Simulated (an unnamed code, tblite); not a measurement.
# The cluster CrCl₃: spin-state energies by level, part 2 of 3

Is the doublet the ground state of the cluster CrCl₃? Other spin states are computed and compared level by level.

unnamed code, Gaussian basis; as each input shows. Earlier steps stand in the parts before.

## (18) Quartet, MP2/def2-TZVP

Contents of in.yaml:

```yaml
crystal:
  periodic: [false, false, false]
  atoms:
    - {symbol: Cr, position_ang: [-0.004801, 0.058958, 0.191791]}
    - {symbol: Cl, position_ang: [-1.132249, -1.739044, 0.436056]}
    - {symbol: Cl, position_ang: [2.118649, -0.087943, 0.010117]}
    - {symbol: Cl, position_ang: [-0.981609, 1.768037, -0.637973]}
basis:
  gaussian: {orbitals: def2-TZVP, initial_orbitals: start.molden}
magnetization: {spin_polarized: true, initial_magnetization: 3}
correlation: {method: mp2}
scf: {omitted_lower_state_checks: [starts]}
output: {orbitals: {seedname: orbitals}}
```

The run is started by

```bash
$ dft run in.yaml --threads 2 --pin off --events-out ev --progress --plain --max-ram 4352MiB
```

Output, cut to the lines that bear on the results:

```text
Functional definition: HF
  name "HF"
  cite "Fock, Z. Phys. 61, 126 (1930) doi:10.1007/BF01340294"
  parent pbe
[...]
1051 factors; integrals over basis functions are off by at most 8.0e-4 eV
[...]
mean field -65905.49154656 eV, -2421.9821419895 hartree, gradient 2.3e-6 eV, S^2 3.800293; 0 other end points of the search recorded, 0 dependent functions left out
20 core orbitals not correlated: weight in the atoms' cores, before any rotation towards them, 1.000 or more for the frozen orbitals, at most 0.000 for the correlated occupied ones
reference -65905.49154656 eV, -2421.9821419895 hartree; 19, 16 occupied and 117, 120 virtual orbitals, 1051 factors
second order -25.34395254 eV of doubles, -0.00000000 eV of singles
Total energy: -65930.83549910 eV, -2422.9135150665 hartree
Checks for a lower state left out: starts
```

It took 4.2 s on 2 threads of Intel Xeon 6975P-C, shared host.

Hartree-Fock HOMO -12.50 eV, LUMO -0.45 eV (over both spins); ⟨S²⟩ 3.800 (pure: 3.75).

## (19) Quartet, RPA/def2-TZVP

in.yaml, as its differences from that of step 18:

```diff
@@ -10,4 +10,4 @@
 magnetization: {spin_polarized: true, initial_magnetization: 3}
-correlation: {method: mp2}
+hamiltonian: {xc: pbe}
+correlation: {method: rpa}
 scf: {omitted_lower_state_checks: [starts]}
-output: {orbitals: {seedname: orbitals}}
```

Same command.

Output, cut to the lines that bear on the results:

```text
Functional definition: PBE
  name "PBE"
  cite "Perdew, Burke & Ernzerhof, Phys. Rev. Lett. 77, 3865 (1996) doi:10.1103/PhysRevLett.77.3865"
  parent pbe
[...]
1051 factors; integrals over basis functions are off by at most 8.0e-4 eV
[...]
mean field -65973.69199083 eV, -2424.4884620886 hartree, gradient 2.1e-6 eV, S^2 3.809744; 0 other end points of the search recorded, 0 dependent functions left out
20 core orbitals not correlated: weight in the atoms' cores, before any rotation towards them, 1.000 or more for the frozen orbitals, at most 0.000 for the correlated occupied ones
reference -65901.85700480 eV, -2421.8485750435 hartree; 19, 16 occupied and 117, 120 virtual orbitals, 1051 factors
Total energy: -65944.34785057 eV, -2423.4100848240 hartree
Checks for a lower state left out: starts
```

Run time: 3.8 s. Hardware: 2 threads of Intel Xeon 6975P-C, shared host.

⟨S²⟩ 3.810 (pure: 3.75).

## (20) Fields of the quartet

The fields below are evaluated on a grid from the run's orbitals.

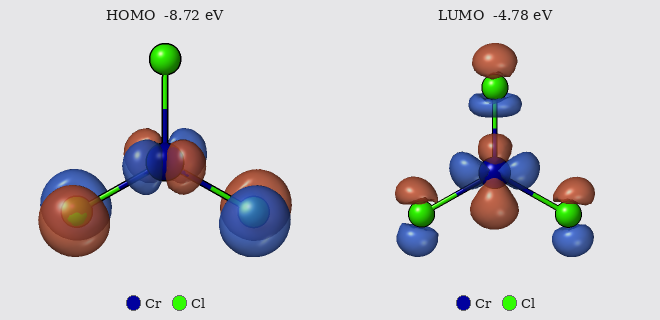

Frontier orbitals at PBE0-D4/def2-TZVP (alpha spin); each surface holds 70 % of the orbital's density, blue and red mark the sign.

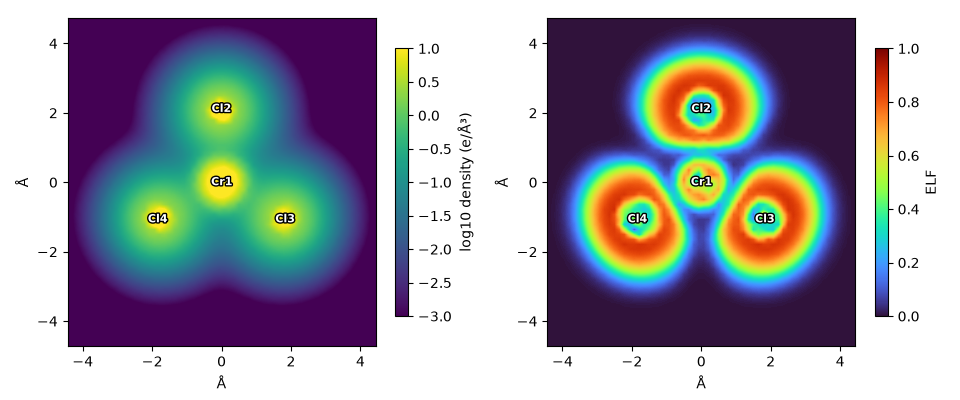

Density (left) and ELF (right) in a plane through or near 4 of the atoms.

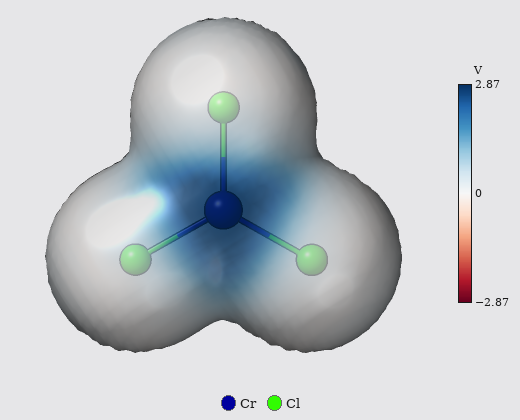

Electrostatic potential on the surface of density 0.002 e/bohr³; red is low, blue high. It runs from -0.16 V near Cl2 to 2.87 V near Cr1.

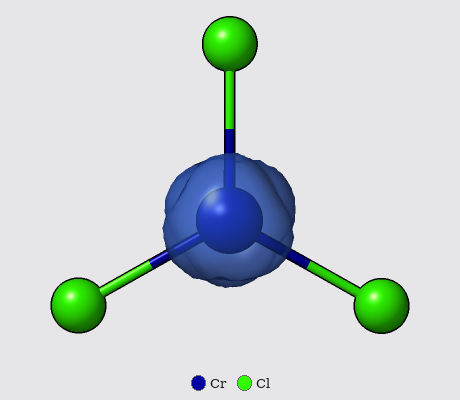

Spin density at ±0.2 e/Å³ (alpha excess blue, beta excess red).

## (21) Quartet less doublet

The doublet's energies are those of its earlier runs, whose logs aren't repeated here.

| level | quartet less doublet (kcal/mol) | time |
| --- | --- | --- |
| GFN1-xTB | +11.5 | – |
| GFN2-xTB | +12.4 | – |
| HF/STO-3G† | -40.9 | 1.5 s |
| HF/def2-SVP† | -33.3 |  |
| HF/def2-TZVP† | -32.8 | 11 s |
| LDA/def2-TZVP† | -21.8 | 10 s |
| PBE-D4/def2-TZVP† | -17.6 | 8.3 s |
| revPBE-D4/def2-TZVP† | -17.9 | 8.5 s |
| r2SCAN-D4/def2-TZVP† | -15.7 | 19 s |
| PBE0-D4/def2-TZVP† | -20.2 | 17 s |
| r2SCAN0-D4/def2-TZVP† | -18.2 | 38 s |
| HSE06-D4/def2-TZVP† | -20.4 | 18 s |
| CAM-B3LYP-D4/def2-TZVP† | -18.8 | 26 s |
| ωB97M-V/def2-TZVP† | -22.4 | 74 s |
| RPA/def2-TZVP† | -19.8 | 8.6 s |
| MP2/def2-SVP† | -29.1 |  |
| MP2/def2-TZVP† | -26.9 | 12 s |
| CCSD/def2-SVP† | -23.6 |  |
| CCSD(T)/def2-SVP† | -16.4 | 16 s |

Times add the two runs. † marks a level with a doubtful state (flagged, unstable, out of aufbau order, or strongly spin-contaminated); such levels are left out of the summary. Tight binding without a spin term can't rank spin states. CCSD(T)/def2-SVP is no safe reference here (spin contamination, state flagged by the program).

## (22) Relaxing the sextet

Contents of in.yaml:

```yaml
crystal:
  periodic: [false, false, false]
  atoms:
    - {symbol: Cr, position_ang: [-0.000092, -0.000081, 0.000189]}
    - {symbol: Cl, position_ang: [-1.134821, -1.720877, 0.500385]}
    - {symbol: Cl, position_ang: [2.118575, -0.068102, 0.073961]}
    - {symbol: Cl, position_ang: [-0.983672, 1.789069, -0.574545]}
basis:
  gaussian: {orbitals: def2-SVP}
magnetization: {spin_polarized: true, initial_magnetization: 5}
hamiltonian: {xc: r2scan, dispersion: d4}
scf: {omitted_lower_state_checks: [starts]}
output: {orbitals: {seedname: orbitals}}
relax: {f_tol: 0.02, max_steps: 100}
```

Same command.

Output, cut to the lines that bear on the results:

```text
Functional definition: r2SCAN
  name "r2SCAN"
  cite "Furness, Kaplan, Ning, Perdew & Sun, J. Phys. Chem. Lett. 11, 8208 (2020) doi:10.1021/acs.jpclett.0c02405"
  cite "Furness, Kaplan, Ning, Perdew & Sun, J. Phys. Chem. Lett. 11, 9248 (2020) doi:10.1021/acs.jpclett.0c03077"
  parent r2scan
[...]
982 factors; their error is unknown
[...]
Atom 0 at    -0.220399    -0.334323     0.096861 Å, force     0.001238     0.002060    -0.000021 eV/Å
Atom 1 at    -1.391883    -2.110613     0.613977 Å, force     0.001069     0.001535    -0.000716 eV/Å
Atom 2 at     1.933678     0.547464    -0.119718 Å, force    -0.005930     0.001063    -0.000630 eV/Å
Atom 3 at    -0.321407     1.897481    -0.591130 Å, force     0.003624    -0.004657     0.001367 eV/Å
Dipole moment:     0.127779     0.193668    -0.056632 e Å
Checks for a lower state left out: starts
```

It took 58 s on 2 threads of Intel Xeon 6975P-C, shared host.

Step by step:

| step | energy from step 1 (eV) | largest force component (eV/Å) |
| --- | --- | --- |
| 1 | 0.0000 | 2.2630 |
| 2 | -0.5945 | 0.4778 |
| 3 | -0.7901 | 0.3802 |
| 4 | -0.9846 | 0.4714 |
| 5 | -1.1681 | 0.2700 |
| 6 | -1.1709 | 0.1881 |
| 7 | -1.1765 | 0.0773 |
| 8 | -1.1771 | 0.0059 |

Distances of close pairs at the start and the end, largest changes first:

| bond | before (Å) | after (Å) | change (Å) |
| --- | --- | --- | --- |
| Cr1–Cl3 | 2.121 | 2.338 | +0.217 |
| Cr1–Cl4 | 2.121 | 2.338 | +0.217 |
| Cr1–Cl2 | 2.121 | 2.190 | +0.069 |

## (23) Sextet, first pass, PBE0-D4/def2-SVP

Contents of in.yaml:

```yaml
crystal:
  periodic: [false, false, false]
  atoms:
    - {symbol: Cr, position_ang: [-0.220399, -0.334323, 0.096861]}
    - {symbol: Cl, position_ang: [-1.391883, -2.110613, 0.613977]}
    - {symbol: Cl, position_ang: [1.933678, 0.547464, -0.119718]}
    - {symbol: Cl, position_ang: [-0.321407, 1.897481, -0.591130]}
basis:
  gaussian: {orbitals: def2-SVP, initial_orbitals: start.molden}
magnetization: {spin_polarized: true, initial_magnetization: 5}
hamiltonian: {xc: pbe0, dispersion: d4}
output: {orbitals: {seedname: orbitals}}
```

The command is unchanged.

Output, cut to the lines that bear on the results:

```text
Functional definition: PBE0
  name "PBE0"
  cite "Adamo & Barone, J. Chem. Phys. 110, 6158 (1999) doi:10.1063/1.478522"
  cite "Perdew, Burke & Ernzerhof, Phys. Rev. Lett. 77, 3865 (1996) doi:10.1103/PhysRevLett.77.3865"
  parent pbe
[...]
836 factors; integrals over basis functions are off by at most 3.8e-4 eV
[...]
mean field -65958.24097875 eV, -2423.9206478677 hartree, gradient 2.3e-5 eV, S^2 8.783456; 5 other end points of the search recorded, 0 dependent functions left out
reference -65958.24104200 eV, -2423.9206501920 hartree; 40, 35 occupied and 45, 50 virtual orbitals, 836 factors
Total energy: -65958.37083308 eV, -2423.9254199261 hartree
```

It took 3.6 s on 2 threads of Intel Xeon 6975P-C, shared host.

HOMO -7.79 eV, LUMO -5.85 eV (over both spins); ⟨S²⟩ 8.783 (pure: 8.75).

## (24) Sextet, GFN1-xTB

Tight binding, by tblite at 300 K electronic temperature and without a spin-polarisation term:

```python
tblite.interface.Calculator('GFN1-xTB', numbers, positions, charge=0, uhf=5).singlepoint()
```

Energy -396.4380 eV.

## (25) Sextet, GFN2-xTB

Tight binding, by tblite at 300 K electronic temperature and without a spin-polarisation term:

```python
tblite.interface.Calculator('GFN2-xTB', numbers, positions, charge=0, uhf=5).singlepoint()
```

Energy -426.4633 eV.

## (26) Sextet, PBE0-D4/def2-TZVP

in.yaml, as its differences from that of step 23:

```diff
@@ -8,5 +8,6 @@
 basis:
-  gaussian: {orbitals: def2-SVP, initial_orbitals: start.molden}
+  gaussian: {orbitals: def2-TZVP, initial_orbitals: start.molden}
 magnetization: {spin_polarized: true, initial_magnetization: 5}
 hamiltonian: {xc: pbe0, dispersion: d4}
+scf: {omitted_lower_state_checks: [starts]}
 output: {orbitals: {seedname: orbitals}}
```

Same command.

Output, cut to the lines that bear on the results:

```text
Functional definition: PBE0
  name "PBE0"
  cite "Adamo & Barone, J. Chem. Phys. 110, 6158 (1999) doi:10.1063/1.478522"
  cite "Perdew, Burke & Ernzerhof, Phys. Rev. Lett. 77, 3865 (1996) doi:10.1103/PhysRevLett.77.3865"
  parent pbe
[...]
1052 factors; integrals over basis functions are off by at most 1.1e-3 eV
[...]
mean field -65975.11244047 eV, -2424.5406626498 hartree, gradient 3.8e-5 eV, S^2 8.780426; 0 other end points of the search recorded, 0 dependent functions left out
reference -65975.11247427 eV, -2424.5406638921 hartree; 40, 35 occupied and 116, 121 virtual orbitals, 1052 factors
Total energy: -65975.24226535 eV, -2424.5454336262 hartree
Checks for a lower state left out: starts
```

It took 5.5 s on 2 threads of Intel Xeon 6975P-C, shared host.

Report: HOMO -7.90 eV, LUMO -6.03 eV (over both spins); ⟨S²⟩ 8.780 (pure: 8.75).

## (27) Sextet, PBE-D4/def2-TZVP

in.yaml, as its differences from that of step 26:

```diff
@@ -10,3 +10,3 @@
 magnetization: {spin_polarized: true, initial_magnetization: 5}
-hamiltonian: {xc: pbe0, dispersion: d4}
+hamiltonian: {xc: pbe, dispersion: d4}
 scf: {omitted_lower_state_checks: [starts]}
```

Same command.

Output, cut to the lines that bear on the results:

```text
Functional definition: PBE
  name "PBE"
  cite "Perdew, Burke & Ernzerhof, Phys. Rev. Lett. 77, 3865 (1996) doi:10.1103/PhysRevLett.77.3865"
  parent pbe
[...]
1197 factors; their error is unknown
[...]
mean field -65971.72329576 eV, -2424.4161138791 hartree, gradient 1.6e-5 eV, S^2 8.784848; 0 other end points of the search recorded, 0 dependent functions left out
reference -65971.72334356 eV, -2424.4161156358 hartree; 40, 35 occupied and 116, 121 virtual orbitals, 1197 factors
Total energy: -65971.87470791 eV, -2424.4216781730 hartree
Checks for a lower state left out: starts
```

Wall time 2.3 s (2 threads of Intel Xeon 6975P-C, shared host).

HOMO -5.81 eV, LUMO -6.91 eV (over both spins; with the spin held, an empty level of the minority spin lies below the top filled one); ⟨S²⟩ 8.785 (pure: 8.75).

## (28) Sextet, r2SCAN-D4/def2-TZVP

in.yaml, as its differences from that of step 27:

```diff
@@ -10,3 +10,3 @@
 magnetization: {spin_polarized: true, initial_magnetization: 5}
-hamiltonian: {xc: pbe, dispersion: d4}
+hamiltonian: {xc: r2scan, dispersion: d4}
 scf: {omitted_lower_state_checks: [starts]}
```

The command is unchanged.

Output, cut to the lines that bear on the results:

```text
Functional definition: r2SCAN
  name "r2SCAN"
  cite "Furness, Kaplan, Ning, Perdew & Sun, J. Phys. Chem. Lett. 11, 8208 (2020) doi:10.1021/acs.jpclett.0c02405"
  cite "Furness, Kaplan, Ning, Perdew & Sun, J. Phys. Chem. Lett. 11, 9248 (2020) doi:10.1021/acs.jpclett.0c03077"
  parent r2scan
[...]
1197 factors; their error is unknown
[...]
mean field -65990.32771146 eV, -2425.0998135455 hartree, gradient 2.8e-5 eV, S^2 8.790502; 0 other end points of the search recorded, 0 dependent functions left out
reference -65990.32772720 eV, -2425.0998141240 hartree; 40, 35 occupied and 116, 121 virtual orbitals, 1197 factors
Total energy: -65990.36109472 eV, -2425.1010403578 hartree
Checks for a lower state left out: starts
```

Wall time 5.5 s (2 threads of Intel Xeon 6975P-C, shared host).

HOMO -6.34 eV, LUMO -6.83 eV (over both spins; with the spin held, an empty level of the minority spin lies below the top filled one); ⟨S²⟩ 8.791 (pure: 8.75).

## (29) Sextet, HF/def2-TZVP

in.yaml, as its differences from that of step 28:

```diff
@@ -10,3 +10,3 @@
 magnetization: {spin_polarized: true, initial_magnetization: 5}
-hamiltonian: {xc: r2scan, dispersion: d4}
+hamiltonian: {xc: hf}
 scf: {omitted_lower_state_checks: [starts]}
```

The command is unchanged.

Output, cut to the lines that bear on the results:

```text
Functional definition: HF
  name "HF"
  cite "Fock, Z. Phys. 61, 126 (1930) doi:10.1007/BF01340294"
  parent pbe
[...]
1052 factors; integrals over basis functions are off by at most 1.1e-3 eV
[...]
mean field -65905.49313904 eV, -2421.9822005120 hartree, gradient 1.3e-5 eV, S^2 8.786537; 0 other end points of the search recorded, 0 dependent functions left out
reference -65905.49313904 eV, -2421.9822005120 hartree; 40, 35 occupied and 116, 121 virtual orbitals, 1052 factors
Total energy: -65905.49313904 eV, -2421.9822005120 hartree
Checks for a lower state left out: starts
```

It took 3.6 s on 2 threads of Intel Xeon 6975P-C, shared host.

Report: HOMO -11.77 eV, LUMO -2.05 eV (over both spins); ⟨S²⟩ 8.787 (pure: 8.75).

## (30) Sextet, CAM-B3LYP-D4/def2-TZVP

in.yaml, as its differences from that of step 29:

```diff
@@ -10,3 +10,3 @@
 magnetization: {spin_polarized: true, initial_magnetization: 5}
-hamiltonian: {xc: hf}
+hamiltonian: {xc: {name: CAM-B3LYP}, dispersion: d4}
 scf: {omitted_lower_state_checks: [starts]}
```

Same command.

Output, cut to the lines that bear on the results:

```text
Functional definition: CAM-B3LYP
  name "CAM-B3LYP"
  cite "Yanai, Tew & Handy, Chem. Phys. Lett. 393, 51 (2004) doi:10.1016/j.cplett.2004.06.011"
  cite "Iikura, Tsuneda, Yanai & Hirao, J. Chem. Phys. 115, 3540 (2001) doi:10.1063/1.1383587"
  cite "Becke, Phys. Rev. A 38, 3098 (1988) doi:10.1103/PhysRevA.38.3098"
  cite "Lee, Yang & Parr, Phys. Rev. B 37, 785 (1988) doi:10.1103/PhysRevB.37.785"
[...]
1052 factors; integrals over basis functions are off by at most 1.1e-3 eV
232 factors; integrals over basis functions are off by at most 2.7e-5 eV
[...]
mean field -65995.60235377 eV, -2425.2936530752 hartree, gradient 3.2e-5 eV, S^2 8.771992; 0 other end points of the search recorded, 0 dependent functions left out
reference -65995.60248171 eV, -2425.2936577767 hartree; 40, 35 occupied and 116, 121 virtual orbitals, 1052 factors
Total energy: -65995.73925757 eV, -2425.2986841970 hartree
Checks for a lower state left out: starts
```

It took 7 s on 2 threads of Intel Xeon 6975P-C, shared host; peak memory 0.57 GiB.

Report: HOMO -9.32 eV, LUMO -4.98 eV (over both spins); ⟨S²⟩ 8.772 (pure: 8.75).

## (31) Sextet, LDA/def2-TZVP

in.yaml, as its differences from that of step 30:

```diff
@@ -10,3 +10,3 @@
 magnetization: {spin_polarized: true, initial_magnetization: 5}
-hamiltonian: {xc: {name: CAM-B3LYP}, dispersion: d4}
+hamiltonian: {xc: lda}
 scf: {omitted_lower_state_checks: [starts]}
```

The command is unchanged.

Output, cut to the lines that bear on the results:

```text
Functional definition: SPW92
  name "SPW92"
  cite "Dirac, Proc. Camb. Phil. Soc. 26, 376 (1930) doi:10.1017/S0305004100016108"
  cite "Slater, Phys. Rev. 81, 385 (1951) doi:10.1103/PhysRev.81.385"
  cite "Perdew & Wang, Phys. Rev. B 45, 13244 (1992) doi:10.1103/PhysRevB.45.13244"
[...]
1197 factors; their error is unknown
[...]
mean field -65810.67889227 eV, -2418.4978412106 hartree, gradient 1.2e-5 eV, S^2 8.787271; 0 other end points of the search recorded, 0 dependent functions left out
reference -65810.67893633 eV, -2418.4978428296 hartree; 40, 35 occupied and 116, 121 virtual orbitals, 1197 factors
Total energy: -65810.67893633 eV, -2418.4978428296 hartree
Checks for a lower state left out: starts
```

Wall time 1.5 s (2 threads of Intel Xeon 6975P-C, shared host).

Report: HOMO -5.92 eV, LUMO -7.23 eV (over both spins; with the spin held, an empty level of the minority spin lies below the top filled one); ⟨S²⟩ 8.787 (pure: 8.75).

## (32) Sextet, r2SCAN0-D4/def2-TZVP

in.yaml, as its differences from that of step 31:

```diff
@@ -10,3 +10,3 @@
 magnetization: {spin_polarized: true, initial_magnetization: 5}
-hamiltonian: {xc: lda}
+hamiltonian: {xc: {name: r2SCAN0}, dispersion: d4}
 scf: {omitted_lower_state_checks: [starts]}
```

Launched as before.

Output, cut to the lines that bear on the results:

```text
Functional definition: r2SCAN0
  name "r2SCAN0"
  cite "Bursch, Neugebauer, Ehlert & Grimme, J. Chem. Phys. 156, 134105 (2022) doi:10.1063/5.0086040"
  cite "Furness, Kaplan, Ning, Perdew & Sun, J. Phys. Chem. Lett. 11, 8208 (2020) doi:10.1021/acs.jpclett.0c02405"
  cite "Furness, Kaplan, Ning, Perdew & Sun, J. Phys. Chem. Lett. 11, 9248 (2020) doi:10.1021/acs.jpclett.0c03077"
  parent r2scan
[...]
1052 factors; integrals over basis functions are off by at most 1.1e-3 eV
[...]
mean field -65989.21542583 eV, -2425.0589378025 hartree, gradient 2.8e-5 eV, S^2 8.782532; 0 other end points of the search recorded, 0 dependent functions left out
reference -65989.21543710 eV, -2425.0589382169 hartree; 40, 35 occupied and 116, 121 virtual orbitals, 1052 factors
Total energy: -65989.25756421 eV, -2425.0604863593 hartree
Checks for a lower state left out: starts
```

It took 8.5 s on 2 threads of Intel Xeon 6975P-C, shared host; peak memory 0.59 GiB.

HOMO -8.23 eV, LUMO -5.93 eV (over both spins); ⟨S²⟩ 8.783 (pure: 8.75).

## (33) Sextet, HSE06-D4/def2-TZVP

in.yaml, as its differences from that of step 32:

```diff
@@ -10,3 +10,3 @@
 magnetization: {spin_polarized: true, initial_magnetization: 5}
-hamiltonian: {xc: {name: r2SCAN0}, dispersion: d4}
+hamiltonian: {xc: hse06, dispersion: d4}
 scf: {omitted_lower_state_checks: [starts]}
```

Launched as before.

Output, cut to the lines that bear on the results:

```text
Functional definition: HSE06
  name "HSE06"
  cite "Heyd, Scuseria & Ernzerhof, J. Chem. Phys. 118, 8207 (2003) doi:10.1063/1.1564060"
  cite "Krukau, Vydrov, Izmaylov & Scuseria, J. Chem. Phys. 125, 224106 (2006) doi:10.1063/1.2404663"
  cite "Heyd & Scuseria, J. Chem. Phys. 120, 7274 (2004) doi:10.1063/1.1668634"
  cite "Ernzerhof & Perdew, J. Chem. Phys. 109, 3313 (1998) doi:10.1063/1.476928"
[...]
1052 factors; integrals over basis functions are off by at most 1.1e-3 eV
76 factors; integrals over basis functions are off by at most 3.6e-6 eV
[...]
mean field -65974.29645508 eV, -2424.5106757398 hartree, gradient 2.6e-5 eV, S^2 8.780888; 0 other end points of the search recorded, 0 dependent functions left out
reference -65974.29650015 eV, -2424.5106773961 hartree; 40, 35 occupied and 116, 121 virtual orbitals, 1052 factors
Total energy: -65974.42055301 eV, -2424.5152362548 hartree
Checks for a lower state left out: starts
```

Run time: 5.5 s. Hardware: 2 threads of Intel Xeon 6975P-C, shared host; peak memory 0.55 GiB.

Report: HOMO -7.49 eV, LUMO -6.40 eV (over both spins); ⟨S²⟩ 8.781 (pure: 8.75).

## (34) Sextet, revPBE-D4/def2-TZVP

in.yaml, as its differences from that of step 33:

```diff
@@ -10,3 +10,3 @@
 magnetization: {spin_polarized: true, initial_magnetization: 5}
-hamiltonian: {xc: hse06, dispersion: d4}
+hamiltonian: {xc: {name: revPBE}, dispersion: d4}
 scf: {omitted_lower_state_checks: [starts]}
```

The command is unchanged.

Output, cut to the lines that bear on the results:

```text
Functional definition: revPBE
  name "revPBE"
  cite "Zhang & Yang, Phys. Rev. Lett. 80, 890 (1998) doi:10.1103/PhysRevLett.80.890"
  cite "Perdew, Burke & Ernzerhof, Phys. Rev. Lett. 77, 3865 (1996) doi:10.1103/PhysRevLett.77.3865"
[...]
1197 factors; their error is unknown
[...]
mean field -65983.65063653 eV, -2424.8544355675 hartree, gradient 1.2e-5 eV, S^2 8.786700; 0 other end points of the search recorded, 0 dependent functions left out
reference -65983.65069577 eV, -2424.8544377449 hartree; 40, 35 occupied and 116, 121 virtual orbitals, 1197 factors
Total energy: -65984.00590396 eV, -2424.8674914050 hartree
Checks for a lower state left out: starts
```

Wall time 2.4 s (2 threads of Intel Xeon 6975P-C, shared host).

Report: HOMO -5.76 eV, LUMO -6.83 eV (over both spins; with the spin held, an empty level of the minority spin lies below the top filled one); ⟨S²⟩ 8.787 (pure: 8.75).

## (35) Sextet, ωB97M-V/def2-TZVP

in.yaml, as its differences from that of step 34:

```diff
@@ -10,3 +10,3 @@
 magnetization: {spin_polarized: true, initial_magnetization: 5}
-hamiltonian: {xc: {name: revPBE}, dispersion: d4}
+hamiltonian: {xc: {name: wB97M-V}}
 scf: {omitted_lower_state_checks: [starts]}
```

Launched as before.

Output, cut to the lines that bear on the results:

```text
Functional definition: wB97M-V
  name "wB97M-V"
  cite "Mardirossian & Head-Gordon, J. Chem. Phys. 144, 214110 (2016) doi:10.1063/1.4952647"
  cite "Becke, J. Chem. Phys. 107, 8554 (1997) doi:10.1063/1.475007"
  cite "Vydrov & Van Voorhis, J. Chem. Phys. 133, 244103 (2010) doi:10.1063/1.3521275"
  # Of w^i u^j: cxij and so on, Table III.
[...]
  gx(w, u) = 1 - cx + cx01*u + cx10*w
[...]
1248 factors; their error is unknown
213 factors; integrals over basis functions are off by at most 5.5e-5 eV
[...]
mean field -65989.33815344 eV, -2425.0634479591 hartree, gradient 2.2e-5 eV, S^2 8.769169; 0 other end points of the search recorded, 0 dependent functions left out
reference -65989.33820478 eV, -2425.0634498455 hartree; 40, 35 occupied and 116, 121 virtual orbitals, 1248 factors
Total energy: -65989.33820478 eV, -2425.0634498455 hartree
Checks for a lower state left out: starts
```

Wall time 29 s (2 threads of Intel Xeon 6975P-C, shared host); peak memory 1.1 GiB.

HOMO -10.26 eV, LUMO -4.17 eV (over both spins); ⟨S²⟩ 8.769 (pure: 8.75).

(Continued in part 3 of 3.)
